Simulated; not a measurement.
## HfZrS6: band-structure calculation

System: HfZrS6 (Pm, 8 atoms in the cell).
Method: DFT, r2SCAN, plane waves, PAW, no spin polarisation.

The structure derives from a Materials Project entry. The geometry comes from this level: r2scan-rvv10.

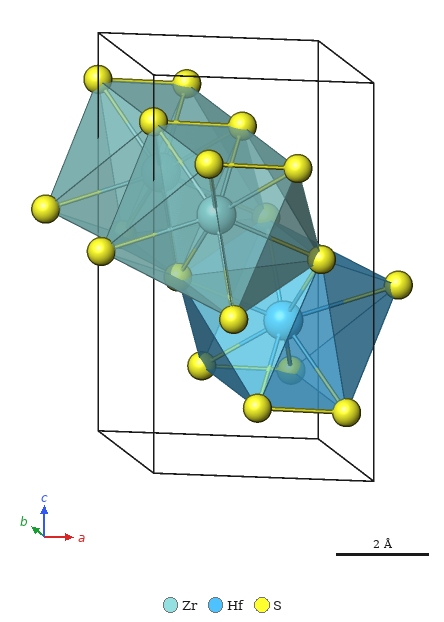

Fig. 1: The structure (polyhedral view of the cell of the calculation, seen slightly off an axis; polyhedra are completed across the faces of the cell). An atom can appear more than once, as a periodic image.

### Key numbers

| quantity | value |
| --- | --- |
| outcome | converged |
| space group (tolerance 0.01 Å) | Pm (6) |
| electrons treated | 74 |
| free energy | −25374.1297 eV |
| Fermi energy | 8.034 eV |
| gap on the k-point mesh | 1.45 eV |
| pressure | 0.96 GPa |
| largest force (length of the vector) | 0.068 eV/Å |
| hardware | 4 threads of Arm Neoverse V1, 24 GiB of memory available, shared host |
| wall time | 33 s (CPU time 2.2 min) |
| peak memory | 1 GiB |

Spin–orbit coupling is left out, which matters for Hf.

### Input
```yaml
crystal:
  lattice:
    - [5.1247312973, 0.0, -0.021321718]
    - [0.0, 3.6173671256, 0.0]
    - [-1.1239477996, 0.0, 8.928865102]
  atoms:
    - { symbol: Zr, position: [0.2848869147, 0.0, 0.6545477376] }
    - { symbol: Hf, position: [0.7150331358, 0.5, 0.3450727412] }
    - { symbol: S, position: [0.5285994112, 0.5, 0.8291082913] }
    - { symbol: S, position: [0.4709944736, 0.0, 0.1729368346] }
    - { symbol: S, position: [0.1252992412, 0.5, 0.8318544273] }
    - { symbol: S, position: [0.8760996295, 0.0, 0.1701064642] }
    - { symbol: S, position: [0.2370994831, 0.5, 0.4443792759] }
    - { symbol: S, position: [0.7619887209, 0.0, 0.5519932381] }
kpoints:
  mp_grid: { grid: [6, 8, 4] }
  band_path:
    path:
      - [0.0, 0.0, 0.0]
      - [0.0, 0.5, 0.0]
      - [0.0, 0.5, 0.5]
      - [0.0, 0.0, 0.5]
      - [-0.5, 0.0, 0.5]
      - [-0.5, 0.5, 0.5]
      - [-0.5, 0.5, 0.0]
      - [-0.5, 0.0, 0.0]
      - [0.208333, 0.0, -0.044271]
      - [0.0, 0.0, 0.35]
    npoints: 1
hamiltonian:
  xc: r2scan
scf:
  occupations: { method: fixed }
  n_extra_bands: 6
output:
  forces: true
  stress: true
  eigenvalues: true
```

Launch command:
```bash
dft run input.yaml --threads 4 --pin off --max-ram 5529MiB --backend cpu --events-out ev --progress --plain --runs-dir out
```

### The program's output
```
scf.n_extra_bands = 6 over 37 filled bands (N_el = 74.0): the run solves 43 bands
Engine: dft, aarch64-unknown-linux-gnu
Pseudopotentials: kind: paw
Pseudopotential: Zr, paw, valence charge 12, recommended cutoff 500 eV (meta_gga), Zr.paw
Pseudopotential: Hf, paw, valence charge 26, recommended cutoff 500 eV (meta_gga), Hf.paw
Pseudopotential: S, paw, valence charge 6, recommended cutoff 500 eV (meta_gga), S.paw
Functional definition: r2SCAN
  parameter k0 = 0.174
  parameter k1 = 0.065
  parameter a1 = 4.9479
  exchange = r2scan_x(k0 = k0, k1 = k1, a1 = a1)
  correlation = r2scan_c
Crystal: 8 atoms, lattice volume = 165.437 Å³
Basis set: ecut = 500 eV, 4197 PW (Γ), exchange–correlation on 160×108×288 points (64 copies of the dense FFT grid, shifted against one another)
Bands: 43, of which v1, the nominal top of the filled ones, is band 37 counted from 1 (36 counted from 0)
Symmetry: 2 space group operations
Space group: Pm (ITA 6), of the structure as read, at distance tolerance 5.5e-5 Å
k-points: 70 of 192 (time reversal used)
Non-local potential: Zr, projectors of the file, l = 0: 3, l = 1: 2, l = 2: 2, l = 3: 2
Non-local potential: Hf, projectors of the file, l = 0: 3, l = 1: 2, l = 2: 2, l = 3: 3
Non-local potential: S, projectors of the file, l = 0: 2, l = 1: 2, l = 2: 2
PAW form: soft (Blöchl's): semilocal exchange-correlation on the pseudo side does not see the compensation charge
PAW frozen core: Zr, regenerated for the run's functional (the file was generated under x = pbe(κ = 0.804, μ = 0.2195149727645171), c = pbe(β = 0.06672455060314922))
PAW frozen core: Hf, regenerated for the run's functional (the file was generated under x = pbe(κ = 0.804, μ = 0.2195149727645171), c = pbe(β = 0.06672455060314922))
PAW frozen core: S, regenerated for the run's functional (the file was generated under x = pbe(κ = 0.804, μ = 0.2195149727645171), c = pbe(β = 0.06672455060314922))
PAW one-centre angular grid: Zr, 590 points (default); XC on 160 Gauss nodes
PAW one-centre angular grid: Hf, 974 points (default); XC on 160 Gauss nodes
PAW one-centre angular grid: S, 302 points (default); XC on 160 Gauss nodes
Initial density: superposition of atomic densities (neutral atoms: chi_scale 0, normalization atom), corrected by the library's trained network
Initial wavefunctions: pseudopotential atomic-orbital guess
Functional: x = r2scan, c = r2scan; τ floored in thin density (d = 2e-4 eV/Å³)
SCF iter   1: F=—  HF=-25374.008484 eV  |F-HF|=—  |Δ(HF+E_count)|=         —  Δρ=7.66e-3  dr2=1.12e-1  dr2_τ=1.35e-1  ethr=1.77e-3  ⟨swp⟩=5.0  Hψ=10747  notcnv=0  defer=243
preconditioner: auto → Resta (q_TF=auto, 2.386 Å⁻¹)  ε∞=5.3  [insulator: Δε(μ)=1.459 eV  Ē_g=10.590 eV  n_scr=40 (ndim 8)  ℏωp=22.0 eV  f_vac=0.022  ε∞_Penn≈5.3]
SCF iter   2: F=—  HF=-25374.128335 eV  |F-HF|=—  |Δ(HF+E_count)|=   1.20e-1  Δρ=4.40e-3  dr2=3.10e-2  dr2_τ=2.21e-3  ethr=1.52e-4  ⟨swp⟩=2.7  Hψ=6389  notcnv=0  defer=278
SCF iter   3: F=—  HF=-25374.128064 eV  |F-HF|=—  |Δ(HF+E_count)|=   2.71e-4  Δρ=2.24e-3  dr2=5.34e-3  dr2_τ=7.29e-4  ethr=4.19e-5  ⟨swp⟩=2.5  Hψ=4908  notcnv=0  defer=280
SCF iter   4: F=—  HF=-25374.129398 eV  |F-HF|=—  |Δ(HF+E_count)|=   1.33e-3  Δρ=6.62e-4  dr2=4.91e-4  dr2_τ=5.43e-5  ethr=7.22e-6  ⟨swp⟩=2.1  Hψ=5311  notcnv=0  defer=280
SCF iter   5: F=—  HF=-25374.129613 eV  |F-HF|=—  |Δ(HF+E_count)|=   2.14e-4  Δρ=1.38e-4  dr2=3.65e-5  dr2_τ=4.42e-6  ethr=6.63e-7  ⟨swp⟩=2.1  Hψ=5012  notcnv=0  defer=279
SCF iter   6: F=—  HF=-25374.129723 eV  |F-HF|=—  |Δ(HF+E_count)|=   1.10e-4  Δρ=4.46e-5  dr2=3.10e-6  dr2_τ=2.20e-7  ethr=4.93e-8  ⟨swp⟩=2.1  Hψ=4487  notcnv=0  defer=138
SCF iter   7: F=—  HF=-25374.129725 eV  |F-HF|=—  |Δ(HF+E_count)|=   2.15e-6  Δρ=9.10e-6  dr2=1.60e-7  dr2_τ=1.02e-8  ethr=4.19e-9  ⟨swp⟩=2.0  Hψ=4932  notcnv=0  defer=139
SCF iter   8: F=-25374.129725 eV  HF=-25374.129725 eV  |F-HF|=5.11e-9  |Δ(HF+E_count)|=   9.48e-8  Δρ=2.40e-6  dr2=1.55e-8  dr2_τ=1.01e-9  ethr=1.35e-10  ⟨swp⟩=11.6  Hψ=14062  notcnv=0
SCF 1 converged in 8 iterations: F = -25374.129725 eV  dr2 = 1.55e-8
  greatest PAW one-centre occupation: 0.998 electrons in one spin orbital (limit 2), on the Hf atom at site 1 (counted from 0), in its partial waves of l = 3
```

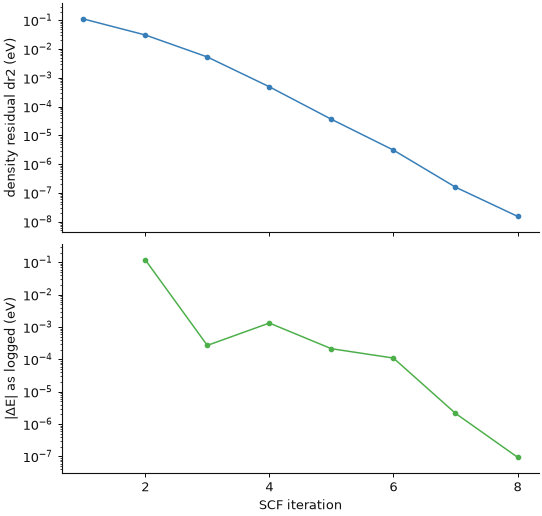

Fig. 2: Convergence of the self-consistent field: density residual dr2 and size of the energy change against the SCF iteration. The residual falls at every step.

```
NSCF: frozen V_eff on 10 k-points
SCF converged after 8 iterations
Free energy (F): -25374.129725 eV
Harris-Foulkes:  -25374.129725 eV  (|F-HF|=5.11e-9)
Internal energy: -25374.129725 eV  (E = F + TS)
E sigma→0 (E₀):  -25374.129725 eV
Fermi energy:    8.033628 eV
--- Per-component energies (eV) ---
  E_band       = -394.727165
  E_kinetic    = 1395.978695
  E_local      = -10735.676292  (includes V_loc(G=0)·N_el)
  E_nonlocal   = -1000.581801
  E_hartree    = 4825.300175
  E_xc         = -991.309230
  E_vxc        = -1073.257277  (∫ρ·V_xc dr)
  E_paw        = -13577.472891  (= ΣΔE_a)
  E_vpaw       = 1315.082092  (= ΣTr[D̂ρ^β])
  E_aug_tail   = 0.000014  (compensation charges beyond the density's cutoff)
  E_vtau       = 53.130423  (kinetic-family band-sum trace: ∫τ·v_τ [+ j·A + Jᵃ·Aᵃ] dr)
  E_ewald      = -5289.866574
  E_core_change = -0.501820  (= ΣΔE_core)
  E_smearing   = -0.000000  (= −TS)
  E_closure    = -0.000000  (closes the sum)
  Σ components = -25374.129725   (vs F -25374.129725, Δ=0.00e0)
--- Forces (eV/Å), atoms counted from 1 ---
  atom   1  Zr    -0.00176311    -0.00000000     0.01154206
  atom   2  Hf     0.00330506     0.00000000    -0.00968426
  atom   3  S     -0.06273215     0.00000000    -0.01826596
  atom   4  S      0.05968835    -0.00000000     0.01437873
  atom   5  S      0.06408839    -0.00000000    -0.02147226
  atom   6  S     -0.06081196     0.00000000     0.01733183
  atom   7  S      0.00090854    -0.00000000     0.01696724
  atom   8  S     -0.00267757     0.00000000    -0.01075766
  max |Σ_I F_I| component: 3.97e-5 eV/Å
--- Stress (GPa, compression-positive) ---
        0.869922      -0.000000       0.011198
       -0.000000       0.979864      -0.000000
        0.011198      -0.000000       1.036917
  P = ⅓ Tr σ = 0.9622 GPa (9.622 kbar)
--- Band table (eV; the first three rows and the last of 70) ---
  k-point 0: bands = ["-55.3992", "-42.2462", "-23.4789", "-23.3710", "-23.3099", "-19.6946", "-19.5495", "-19.4842", "-7.6938", "-7.3673", "-5.0620", "-4.0029", "-3.8580", "-3.8374", "-3.8237", "-3.8183", "-3.8138", "-3.7846", "-3.5994", "-2.3946", "-2.3609", "2.1004", "2.4584", "3.2939", "3.4997", "3.5729", "4.3722", "4.5628", "5.5810", "5.9406", "7.0017", "7.4961", "7.5949", "7.6011", "7.7453", "7.8961", "8.0073", "9.5188", "10.1283", "11.9255", "11.9271", "12.3341", "12.6941"]
  k-point 1: bands = ["-55.3992", "-42.2463", "-23.4789", "-23.3710", "-23.3099", "-19.6946", "-19.5495", "-19.4842", "-7.6596", "-7.4104", "-5.0486", "-4.0025", "-3.8580", "-3.8369", "-3.8237", "-3.8183", "-3.8138", "-3.7846", "-3.5995", "-2.3961", "-2.3593", "2.1550", "2.4689", "2.7976", "3.5184", "4.0869", "4.3810", "4.5445", "5.6458", "5.9696", "6.8123", "7.4032", "7.6064", "7.6819", "7.7390", "7.8632", "7.9838", "9.4937", "10.1627", "11.9209", "11.9356", "12.2894", "12.6135"]
  k-point 2: bands = ["-55.3992", "-42.2463", "-23.4789", "-23.3710", "-23.3099", "-19.6947", "-19.5495", "-19.4842", "-7.6067", "-7.4721", "-5.0353", "-4.0020", "-3.8580", "-3.8364", "-3.8237", "-3.8183", "-3.8138", "-3.7846", "-3.5995", "-2.3974", "-2.3578", "2.3011", "2.4294", "2.4965", "3.5187", "4.3850", "4.3921", "4.5243", "5.7894", "5.9991", "6.5211", "7.3876", "7.6134", "7.7042", "7.7292", "7.8315", "7.9682", "9.4793", "10.1862", "11.9133", "11.9456", "12.2572", "12.5542"]
  k-point 69: bands = ["-55.3954", "-42.2334", "-23.5274", "-23.4466", "-23.2989", "-19.7919", "-19.6354", "-19.4680", "-7.0090", "-7.0051", "-4.1547", "-4.0804", "-3.8830", "-3.8539", "-3.8267", "-3.8170", "-3.8057", "-3.7217", "-3.7058", "-3.0042", "-2.9307", "2.4472", "2.8557", "4.0528", "4.1412", "4.5766", "4.6874", "4.7852", "4.8381", "5.0723", "5.1403", "6.0505", "6.0965", "6.4434", "6.5112", "6.9410", "7.0515", "10.1560", "10.1730", "11.6490", "11.9716", "12.0480", "12.4125"]
```

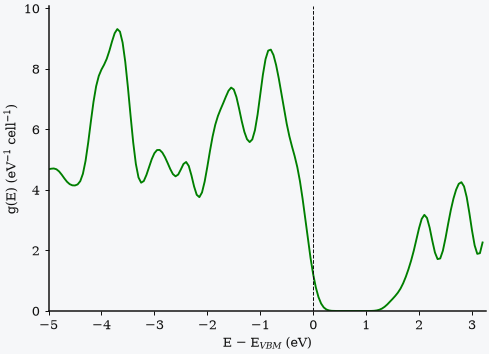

Fig. 3: Density of states (the curve is built from the levels of the k mesh with Gaussians 0.3 eV wide, which also blur the band edges), with energies from the valence-band top. There is a gap of 1.45 eV on the k-point mesh. Small ripples come from the finite k-point mesh.
